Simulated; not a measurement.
Geometry relaxation of Zn4Se4SO2 (part 1 of 6)

Zn4Se4SO2 (slab, 22 atoms in the cell), computed with DFT PBE+D3(BJ), scalar-relativistic, plane waves, PAW, no spin polarisation.

The structure derives from an entry of the Crystallography Open Database. The input holds or restrains some coordinates. Forces given for the steps count only the free coordinates. It belongs to a series of runs on one base structure; here: 2 SO2 a cell, upright, over a bridge Zn-Se site.

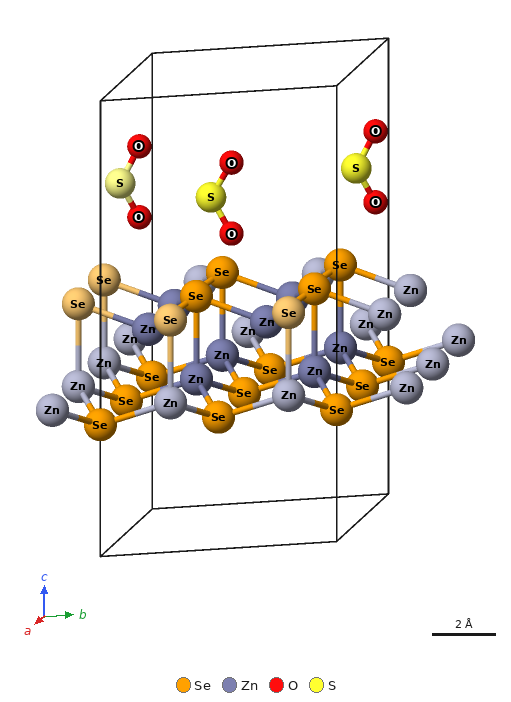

Figure 1. The structure as given in the input (ball-and-stick view of the cell of the calculation, with the vacuum cut short, seen slightly off an axis; neighbours outside the cell are drawn fainter). An atom can appear more than once, as a periodic image.

## The input
```yaml
crystal:
  lattice:
    - [7.9972835124, 0.0, 0.0]
    - [-3.9986417562, 6.925850683, 0.0]
    - [0.0, 0.0, 24.4117966529]
  atoms:
    - { symbol: Se, position: [0.5, 0.0, 0.3277104145] }
    - { symbol: Se, position: [0.5, 0.5, 0.3277104145] }
    - { symbol: Se, position: [0.0, 0.0, 0.3277104145] }
    - { symbol: Se, position: [0.0, 0.5, 0.3277104145] }
    - { symbol: Zn, position: [0.1666666667, 0.8333333333, 0.3611458614] }
    - { symbol: Zn, position: [0.1666666667, 0.3333333333, 0.3611458614] }
    - { symbol: Zn, position: [0.6666666667, 0.8333333333, 0.3611458614] }
    - { symbol: Zn, position: [0.6666666667, 0.3333333333, 0.3611458614] }
    - { symbol: Se, position: [0.6666666667, 0.8333333333, 0.4724107444] }
    - { symbol: Se, position: [0.6666666667, 0.3333333333, 0.4724107444] }
    - { symbol: Se, position: [0.1666666667, 0.8333333333, 0.4724107444] }
    - { symbol: Se, position: [0.1666666667, 0.3333333333, 0.4724107444] }
    - { symbol: Zn, position: [0.3333333333, 0.6666666667, 0.4421239347] }
    - { symbol: Zn, position: [0.3333333333, 0.1666666667, 0.4421239347] }
    - { symbol: Zn, position: [0.8333333333, 0.6666666667, 0.4421239347] }
    - { symbol: Zn, position: [0.8333333333, 0.1666666667, 0.4421239347] }
    - { symbol: O, position: [0.75, 0.5, 0.6543186991] }
    - { symbol: S, position: [0.7032394087, 0.4028824961, 0.6065835808] }
    - { symbol: O, position: [0.75, 0.5, 0.5588443662] }
    - { symbol: O, position: [1.25, 1.0, 0.6543186991] }
    - { symbol: S, position: [1.2585157447, 0.9204563084, 0.6065835808] }
    - { symbol: O, position: [1.25, 1.0, 0.5588443662] }
basis:
  ecutwfc: 420
kpoints:
  mp_grid: { grid: [2, 2, 1] }
hamiltonian:
  xc: pbe
  dispersion: d3bj
scf:
  occupations: { method: gaussian, width: 0.05 }
output:
  forces: true
  eigenvalues: true
  write_density: true
  write_potential: true
  elf: true
  volumetric_format: npy
relax:
  adjacent_minimum: "off"
  f_tol: 0.04
  max_steps: 100
  constraints: [{ sites: [0, 1, 2, 3, 4, 5, 6, 7] }]
efield:
  axis: 3
  dipole_correction: true
  ramp_width: 0.04
```

Hardware: 4 threads of Arm Neoverse V1, 24 GiB of memory available, shared host.

Command:
```bash
dft run input.yaml --threads 4 --pin off --max-ram 10240MiB --backend cpu --events-out ev --progress --plain --runs-dir out
```

## The program's output
```
Engine: dft, aarch64-unknown-linux-gnu
Pseudopotentials: kind: paw
Pseudopotential: Se, paw, valence charge 16, recommended cutoff 420 eV (normal), Se.paw
Pseudopotential: Zn, paw, valence charge 12, recommended cutoff 420 eV (normal), Zn.paw
Pseudopotential: O, paw, valence charge 6, recommended cutoff 420 eV (normal), O.paw
Pseudopotential: S, paw, valence charge 6, recommended cutoff 420 eV (normal), S.paw
Functional definition: PBE
  parameter kappa = 0.804
  parameter beta = 0.06672455060314922
  exchange = pbe_x(kappa = kappa, mu = beta*pi^2/3)
  correlation = pbe_c(beta = beta)
Crystal: 22 atoms, lattice volume = 1352.120 Å³
Basis set: ecut = 420 eV, 26439 PW (Γ), exchange–correlation on 108×108×360 points (8 copies of the dense FFT grid, shifted against one another)
Bands: 156, of which v1, the nominal top of the filled ones, is band 130 counted from 1 (129 counted from 0)
Symmetry: 1 space group operations
Space group: P1 (ITA 1), of the structure as read, at distance tolerance 1.1e-4 Å
k-points: 4
Non-local potential: Se, projectors of the file, l = 0: 2, l = 1: 2, l = 2: 3, l = 3: 1
Non-local potential: Zn, projectors of the file, l = 0: 2, l = 1: 2, l = 2: 3, l = 3: 1
Non-local potential: O, projectors of the file, l = 0: 2, l = 1: 2, l = 2: 1
Non-local potential: S, projectors of the file, l = 0: 2, l = 1: 2, l = 2: 2
PAW form: soft (Blöchl's): semilocal exchange-correlation on the pseudo side does not see the compensation charge
PAW one-centre angular grid: Se, 590 points (default); XC on 64 Gauss nodes
PAW one-centre angular grid: Zn, 590 points (default); XC on 64 Gauss nodes
PAW one-centre angular grid: O, 110 points (default); XC on 64 Gauss nodes
PAW one-centre angular grid: S, 110 points (default); XC on 64 Gauss nodes
Initial density: superposition of atomic densities (neutral atoms: chi_scale 0, normalization atom), corrected by the library's trained network
Initial wavefunctions: pseudopotential atomic-orbital guess
Functional: x = pbe(κ = 0.804, μ = 0.2195149727645171), c = pbe(β = 0.06672455060314922)
SCF iter   1: F=—  HF=-74383.553660 eV  |F-HF|=—  |Δ(HF+E_count)|=         —  Δρ=3.05e-3  dr2=7.15e-1  ethr=1.77e-3  p=-0.090 e·Å  D=-1.21e-2 V/Å  ΔV_dip=0.30 eV  dr2_dipole=2.76e-1  V_vac-E_F(+/−)=5.53/5.23 eV  ⟨swp⟩=9.8  Hψ=3130  notcnv=0  defer=39
efield: sawtooth ramp at fractional position 0.9710 (placed from the atoms, in the widest stretch of the axis that holds none; the zero of the levels goes with the place), width 0.0400; the density the first Hamiltonian is built on has a dipole p = -0.090 e·Å; the dipole correction subtracts the counter field D = -1.21e-2 V/Å, which shifts the + side's vacuum level by +0.30 eV against the − side's; the planar-averaged density in the ramp window peaks in size at 8.8e-6 e/Å³
preconditioner: auto → Resta (q_TF=auto, 2.073 Å⁻¹)  ε∞=2.5  [insulator: Δε(μ)=1.481 eV  Ē_g=10.776 eV  σ=0.050 eV  W_gap=1.00  n_scr=214 (ndim 8)  ℏωp=13.4 eV  f_vac=0.652  D(μ)=0.00/eV (n_scr^D=0)  ε∞_Penn≈2.5  vacuum switching on, ρ_ref=8.4e-3 e/Å³]
SCF iter   2: F=—  HF=-74383.303829 eV  |F-HF|=—  |Δ(HF+E_count)|=   2.50e-1  Δρ=2.49e-3  dr2=3.07e-1  ethr=2.75e-4  p=0.408 e·Å  D=5.46e-2 V/Å  ΔV_dip=-1.33 eV  dr2_dipole=1.84e-2  V_vac-E_F(+/−)=4.53/5.86 eV  ⟨swp⟩=3.0  Hψ=1081  notcnv=0  defer=79
SCF iter   3: F=—  HF=-74383.253320 eV  |F-HF|=—  |Δ(HF+E_count)|=   5.05e-2  Δρ=1.02e-3  dr2=5.91e-2  ethr=1.18e-4  p=0.336 e·Å  D=4.50e-2 V/Å  ΔV_dip=-1.10 eV  dr2_dipole=2.25e-2  V_vac-E_F(+/−)=4.63/5.73 eV  ⟨swp⟩=2.0  Hψ=788  notcnv=0  defer=79
SCF iter   4: F=—  HF=-74383.240246 eV  |F-HF|=—  |Δ(HF+E_count)|=   1.31e-2  Δρ=4.71e-4  dr2=7.65e-3  ethr=2.27e-5  p=0.434 e·Å  D=5.81e-2 V/Å  ΔV_dip=-1.42 eV  dr2_dipole=1.43e-3  V_vac-E_F(+/−)=4.48/5.90 eV  ⟨swp⟩=2.0  Hψ=652  notcnv=0  defer=79
SCF iter   5: F=—  HF=-74383.240425 eV  |F-HF|=—  |Δ(HF+E_count)|=   1.78e-4  Δρ=2.27e-4  dr2=7.86e-4  ethr=2.94e-6  p=0.471 e·Å  D=6.31e-2 V/Å  ΔV_dip=-1.54 eV  dr2_dipole=8.24e-5  V_vac-E_F(+/−)=4.43/5.97 eV  ⟨swp⟩=2.0  Hψ=1030  notcnv=0  defer=79
SCF iter   6: F=—  HF=-74383.240666 eV  |F-HF|=—  |Δ(HF+E_count)|=   2.41e-4  Δρ=1.09e-4  dr2=1.55e-4  ethr=3.02e-7  p=0.481 e·Å  D=6.44e-2 V/Å  ΔV_dip=-1.57 eV  dr2_dipole=8.29e-7  V_vac-E_F(+/−)=4.42/5.99 eV  ⟨swp⟩=2.0  Hψ=983  notcnv=0  defer=79
SCF iter   7: F=-74383.240671 eV  HF=-74383.240669 eV  |F-HF|=2.32e-6  |Δ(HF+E_count)|=   2.99e-6  Δρ=3.50e-5  dr2=1.70e-5  ethr=1.54e-8  p=0.480 e·Å  D=6.42e-2 V/Å  ΔV_dip=-1.57 eV  dr2_dipole=4.96e-7  V_vac-E_F(+/−)=4.42/5.99 eV  ⟨swp⟩=23.8  Hψ=7214  notcnv=0
SCF 1 converged in 7 iterations: F = -74383.240671 eV  dr2 = 1.70e-5
  greatest PAW one-centre occupation: 1.000 electrons in one spin orbital (limit 2), on the Se atom at site 9 (counted from 0), in its partial waves of l = 2
relax step   1: F+E_penalty+E_count = -74383.24067103 eV  Δ(F+E_penalty+E_count) = +0.000e0 eV  max|allowed force component| = 8.574e0 eV/Å  Δτ_max = 0.0000 Å  (7 SCF iters, dr2 threshold 4.00e-5 eV, accepted)
Initial density: handed on by an earlier stage of this run
Initial wavefunctions: those handed on with the density
iter 1 solved again at ethr=3.26e-4 eV; its pass at ethr=3.10e-3 eV (dr2=8.47e-1 eV) is discarded
SCF iter   1: F=—  HF=-74385.732222 eV  |F-HF|=—  |Δ(HF+E_count)|=         —  Δρ=1.11e-2  dr2=8.49e-1  ethr=3.26e-4  p=0.480 e·Å  D=6.42e-2 V/Å  ΔV_dip=-1.57 eV  dr2_dipole=3.46e-2  V_vac-E_F(+/−)=4.52/6.09 eV  ⟨swp⟩=1.2  Hψ=2462  notcnv=0  defer=76
efield: sawtooth ramp at fractional position 0.9710 (handed on by an earlier solve), width 0.0400; the density the first Hamiltonian is built on has a dipole p = 0.480 e·Å; the dipole correction subtracts the counter field D = 6.42e-2 V/Å, which shifts the + side's vacuum level by -1.57 eV against the − side's; the planar-averaged density in the ramp window peaks in size at 6.9e-6 e/Å³
preconditioner: auto → LDOS  [insulator: Δε(μ)=0.099 eV  Ē_g=10.512 eV  σ=0.050 eV  W_gap=0.84  n_scr=214 (ndim 8)  ℏωp=13.4 eV  f_vac=0.652  D(μ)=7.08/eV (n_scr^D=24)  ε∞_Penn≈2.6  β→1.0]
SCF iter   2: F=—  HF=-74385.536847 eV  |F-HF|=—  |Δ(HF+E_count)|=   1.95e-1  Δρ=3.91e-3  dr2=2.39e-1  ethr=3.26e-4  p=0.370 e·Å  D=4.95e-2 V/Å  ΔV_dip=-1.21 eV  dr2_dipole=1.34e-2  V_vac-E_F(+/−)=4.90/6.11 eV  ⟨swp⟩=3.0  Hψ=1226  notcnv=0  defer=76
SCF iter   3: F=—  HF=-74385.470619 eV  |F-HF|=—  |Δ(HF+E_count)|=   6.62e-2  Δρ=8.12e-4  dr2=1.13e-2  ethr=9.18e-5  p=0.401 e·Å  D=5.36e-2 V/Å  ΔV_dip=-1.31 eV  dr2_dipole=1.10e-3  V_vac-E_F(+/−)=4.77/6.08 eV  ⟨swp⟩=2.0  Hψ=1104  notcnv=0  defer=79
SCF iter   4: F=—  HF=-74385.470352 eV  |F-HF|=—  |Δ(HF+E_count)|=   2.66e-4  Δρ=3.97e-4  dr2=3.88e-3  ethr=4.36e-6  p=0.394 e·Å  D=5.28e-2 V/Å  ΔV_dip=-1.29 eV  dr2_dipole=1.62e-4  V_vac-E_F(+/−)=4.78/6.06 eV  ⟨swp⟩=2.0  Hψ=905  notcnv=0  defer=79
SCF iter   5: F=—  HF=-74385.469980 eV  |F-HF|=—  |Δ(HF+E_count)|=   3.72e-4  Δρ=2.22e-4  dr2=1.59e-3  ethr=1.49e-6  p=0.396 e·Å  D=5.30e-2 V/Å  ΔV_dip=-1.29 eV  dr2_dipole=3.24e-4  V_vac-E_F(+/−)=4.78/6.07 eV  ⟨swp⟩=2.0  Hψ=879  notcnv=0  defer=79
SCF iter   6: F=—  HF=-74385.469939 eV  |F-HF|=—  |Δ(HF+E_count)|=   4.09e-5  Δρ=1.33e-4  dr2=6.28e-4  ethr=6.12e-7  p=0.394 e·Å  D=5.27e-2 V/Å  ΔV_dip=-1.29 eV  dr2_dipole=1.31e-4  V_vac-E_F(+/−)=4.78/6.06 eV  ⟨swp⟩=2.0  Hψ=825  notcnv=0  defer=79
SCF iter   7: F=—  HF=-74385.469973 eV  |F-HF|=—  |Δ(HF+E_count)|=   3.36e-5  Δρ=9.19e-5  dr2=2.81e-4  ethr=2.41e-7  p=0.392 e·Å  D=5.24e-2 V/Å  ΔV_dip=-1.28 eV  dr2_dipole=5.47e-5  V_vac-E_F(+/−)=4.78/6.06 eV  ⟨swp⟩=2.0  Hψ=812  notcnv=0  defer=79
SCF iter   8: F=—  HF=-74385.469908 eV  |F-HF|=—  |Δ(HF+E_count)|=   6.45e-5  Δρ=7.33e-5  dr2=1.45e-4  ethr=1.08e-7  p=0.390 e·Å  D=5.22e-2 V/Å  ΔV_dip=-1.28 eV  dr2_dipole=2.86e-5  V_vac-E_F(+/−)=4.78/6.06 eV  ⟨swp⟩=2.0  Hψ=855  notcnv=0  defer=79
SCF iter   9: F=-74385.469890 eV  HF=-74385.469873 eV  |F-HF|=1.72e-5  |Δ(HF+E_count)|=   3.53e-5  Δρ=3.69e-5  dr2=3.31e-5  ethr=3.85e-8  p=0.388 e·Å  D=5.19e-2 V/Å  ΔV_dip=-1.27 eV  dr2_dipole=1.94e-6  V_vac-E_F(+/−)=4.78/6.05 eV  ⟨swp⟩=20.2  Hψ=6401  notcnv=0
SCF 2 converged in 9 iterations: F = -74385.469890 eV  dr2 = 3.31e-5
[... from here on the iterations of each SCF are left out, up to the last one ...]
relax step   2: F+E_penalty+E_count = -74385.46989002 eV  Δ(F+E_penalty+E_count) = -2.229e0 eV  max|allowed force component| = 4.100e0 eV/Å  Δτ_max = 0.1946 Å  (9 SCF iters, dr2 threshold 1.00e-4 eV, accepted)
[... from here on the SCF iterations and repeated set-up lines of each step are left out, up to the last step ...]
SCF 3 converged in 10 iterations: F = -74386.155484 eV  dr2 = 5.28e-5
relax step   3: F+E_penalty+E_count = -74386.15548417 eV  Δ(F+E_penalty+E_count) = -6.856e-1 eV  max|allowed force component| = 1.026e0 eV/Å  Δτ_max = 0.1970 Å  (10 SCF iters, dr2 threshold 1.00e-4 eV, accepted)
SCF 4 converged in 9 iterations: F = -74386.300057 eV  dr2 = 6.34e-5
relax step   4: F+E_penalty+E_count = -74386.30005714 eV  Δ(F+E_penalty+E_count) = -1.446e-1 eV  max|allowed force component| = 1.676e0 eV/Å  Δτ_max = 0.1950 Å  (9 SCF iters, dr2 threshold 6.58e-5 eV, accepted)
SCF 5 converged in 7 iterations: F = -74386.444932 eV  dr2 = 4.80e-5
relax step   5: F+E_penalty+E_count = -74386.44493243 eV  Δ(F+E_penalty+E_count) = -1.449e-1 eV  max|allowed force component| = 8.451e-1 eV/Å  Δτ_max = 0.1950 Å  (7 SCF iters, dr2 threshold 1.00e-4 eV, accepted)
SCF 6 converged in 8 iterations: F = -74386.531844 eV  dr2 = 2.91e-5
relax step   6: F+E_penalty+E_count = -74386.53184442 eV  Δ(F+E_penalty+E_count) = -8.691e-2 eV  max|allowed force component| = 3.213e-1 eV/Å  Δτ_max = 0.2000 Å  (8 SCF iters, dr2 threshold 1.00e-4 eV, accepted)
SCF 7 converged in 9 iterations: F = -74386.587634 eV  dr2 = 1.18e-5
relax step   7: F+E_penalty+E_count = -74386.58763413 eV  Δ(F+E_penalty+E_count) = -5.579e-2 eV  max|allowed force component| = 2.331e-1 eV/Å  Δτ_max = 0.2000 Å  (9 SCF iters, dr2 threshold 1.49e-5 eV, accepted)
SCF 8 converged in 8 iterations: F = -74386.608356 eV  dr2 = 2.72e-6
relax step   8: F+E_penalty+E_count = -74386.60835609 eV  Δ(F+E_penalty+E_count) = -2.072e-2 eV  max|allowed force component| = 4.385e-1 eV/Å  Δτ_max = 0.1930 Å  (8 SCF iters, dr2 threshold 7.85e-6 eV, accepted)
SCF 9 converged in 8 iterations: F = -74386.587283 eV  dr2 = 2.13e-5
relax step   9: F+E_penalty+E_count = -74386.58728269 eV  Δ(F+E_penalty+E_count) = +2.107e-2 eV  max|allowed force component| = 1.231e0 eV/Å  Δτ_max = 0.1860 Å  (8 SCF iters, dr2 threshold 1.00e-4 eV, rejected (line search))
SCF 10 converged in 13 iterations: F = -74386.625860 eV  dr2 = 3.73e-8
relax step  10: F+E_penalty+E_count = -74386.62585964 eV  Δ(F+E_penalty+E_count) = -1.750e-2 eV  max|allowed force component| = 2.337e-1 eV/Å  Δτ_max = 0.0930 Å  (13 SCF iters, accepted)
SCF 11 converged in 6 iterations: F = -74386.639401 eV  dr2 = 4.47e-6
relax step  11: F+E_penalty+E_count = -74386.63940143 eV  Δ(F+E_penalty+E_count) = -1.354e-2 eV  max|allowed force component| = 3.706e-2 eV/Å  Δτ_max = 0.0973 Å  (6 SCF iters, dr2 threshold 1.55e-5 eV, accepted)
SCF 12 converged in 6 iterations: F = -74386.639404 eV  dr2 = 6.82e-8
relax step  12: F+E_penalty+E_count = -74386.63940392 eV  Δ(F+E_penalty+E_count) = -2.483e-6 eV  max|allowed force component| = 3.732e-2 eV/Å  Δτ_max = 0.0000 Å  (6 SCF iters, accepted)
SCF 13 converged in 13 iterations: F = -74386.642500 eV  dr2 = 3.99e-8
relax step  13: F+E_penalty+E_count = -74386.64249973 eV  Δ(F+E_penalty+E_count) = -3.096e-3 eV  max|allowed force component| = 4.990e-1 eV/Å  Δτ_max = 0.1366 Å  (13 SCF iters, accepted)
SCF 14 converged in 6 iterations: F = -74386.651722 eV  dr2 = 6.25e-5
relax step  14: F+E_penalty+E_count = -74386.65172215 eV  Δ(F+E_penalty+E_count) = -9.222e-3 eV  max|allowed force component| = 2.207e-1 eV/Å  Δτ_max = 0.0767 Å  (6 SCF iters, dr2 threshold 1.00e-4 eV, accepted)
SCF 15 converged in 5 iterations: F = -74386.653283 eV  dr2 = 5.72e-6
relax step  15: F+E_penalty+E_count = -74386.65328252 eV  Δ(F+E_penalty+E_count) = -1.560e-3 eV  max|allowed force component| = 1.987e-1 eV/Å  Δτ_max = 0.0155 Å  (5 SCF iters, dr2 threshold 9.53e-6 eV, accepted)
SCF 16 converged in 9 iterations: F = -74386.664936 eV  dr2 = 2.77e-6
relax step  16: F+E_penalty+E_count = -74386.66493615 eV  Δ(F+E_penalty+E_count) = -1.165e-2 eV  max|allowed force component| = 6.013e-1 eV/Å  Δτ_max = 0.1940 Å  (9 SCF iters, dr2 threshold 7.72e-6 eV, accepted)
SCF 17 converged in 11 iterations: F = -74386.604609 eV  dr2 = 2.88e-6
relax step  17: F+E_penalty+E_count = -74386.60460886 eV  Δ(F+E_penalty+E_count) = +6.033e-2 eV  max|allowed force component| = 1.591e0 eV/Å  Δτ_max = 0.1929 Å  (11 SCF iters, dr2 threshold 1.00e-4 eV, rejected (line search))
SCF 18 converged in 12 iterations: F = -74386.679671 eV  dr2 = 3.59e-8
relax step  18: F+E_penalty+E_count = -74386.67967054 eV  Δ(F+E_penalty+E_count) = -1.473e-2 eV  max|allowed force component| = 2.070e-1 eV/Å  Δτ_max = 0.0965 Å  (12 SCF iters, accepted)
SCF 19 converged in 8 iterations: F = -74386.690242 eV  dr2 = 2.16e-6
relax step  19: F+E_penalty+E_count = -74386.69024193 eV  Δ(F+E_penalty+E_count) = -1.057e-2 eV  max|allowed force component| = 1.358e-1 eV/Å  Δτ_max = 0.0975 Å  (8 SCF iters, dr2 threshold 5.08e-6 eV, accepted)
SCF 20 converged in 10 iterations: F = -74386.701389 eV  dr2 = 1.19e-6
relax step  20: F+E_penalty+E_count = -74386.70138872 eV  Δ(F+E_penalty+E_count) = -1.115e-2 eV  max|allowed force component| = 4.130e-1 eV/Å  Δτ_max = 0.1487 Å  (10 SCF iters, dr2 threshold 2.18e-6 eV, accepted)
SCF 21 converged in 9 iterations: F = -74386.718486 eV  dr2 = 5.38e-6
relax step  21: F+E_penalty+E_count = -74386.71848591 eV  Δ(F+E_penalty+E_count) = -1.710e-2 eV  max|allowed force component| = 5.519e-1 eV/Å  Δτ_max = 0.1945 Å  (9 SCF iters, dr2 threshold 7.33e-5 eV, accepted)
SCF 22 converged in 9 iterations: F = -74386.729597 eV  dr2 = 2.71e-5
relax step  22: F+E_penalty+E_count = -74386.72959675 eV  Δ(F+E_penalty+E_count) = -1.111e-2 eV  max|allowed force component| = 7.471e-1 eV/Å  Δτ_max = 0.1991 Å  (9 SCF iters, dr2 threshold 1.00e-4 eV, accepted)
SCF 23 converged in 6 iterations: F = -74386.758064 eV  dr2 = 5.50e-5
relax step  23: F+E_penalty+E_count = -74386.75806359 eV  Δ(F+E_penalty+E_count) = -2.847e-2 eV  max|allowed force component| = 6.690e-1 eV/Å  Δτ_max = 0.1951 Å  (6 SCF iters, dr2 threshold 1.00e-4 eV, accepted)
SCF 24 converged in 7 iterations: F = -74386.782295 eV  dr2 = 8.95e-6
relax step  24: F+E_penalty+E_count = -74386.78229523 eV  Δ(F+E_penalty+E_count) = -2.423e-2 eV  max|allowed force component| = 7.764e-1 eV/Å  Δτ_max = 0.1981 Å  (7 SCF iters, dr2 threshold 1.00e-4 eV, accepted)
SCF 25 converged in 7 iterations: F = -74386.816961 eV  dr2 = 8.56e-6
```

Time and hardware: the PBE+D3(BJ) relaxation behind this (22 atoms in its input) needed 16 min (wall time) on 4 threads of Arm Neoverse V1. The machine was shared with other jobs. The program was a development build.
